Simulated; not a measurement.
# Li vacancy in Li₃VO₄: how the atoms around it move

A Li vacancy in Li₃VO₄, a crystal with space group Pmn2₁: charge state +1, in a supercell of 63 atoms whose total spin moment was set to 2 μB. The atoms were relaxed with PBEsol.

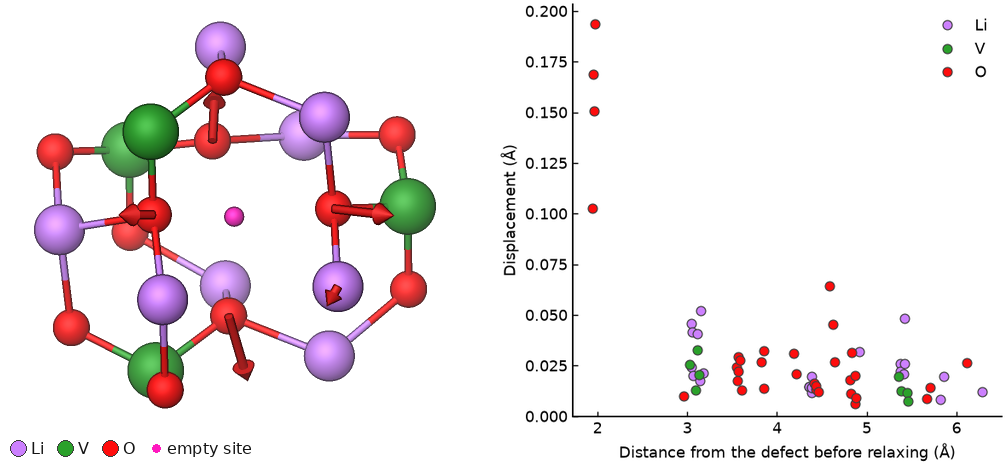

Left: the surroundings of the defect before relaxing, with arrows 8 times as long as the displacements. Right: how far each atom moves.

The nearest neighbours of the empty site are four O. Their distance from it grows from 1.96 to 2.11 Å on average. The largest displacement is 0.19 Å; beyond 4.8 Å, half the shortest distance between a defect and its periodic image, no atom moves by more than 0.05 Å.

The run (relaxation of atoms, PBEsol, spin-polarised, Li23V8O32, 63 atoms, charge +1, k-mesh 1×1×1, cutoff 420 eV) took 2.7 min on 4 threads of Arm Neoverse V2, shared host.
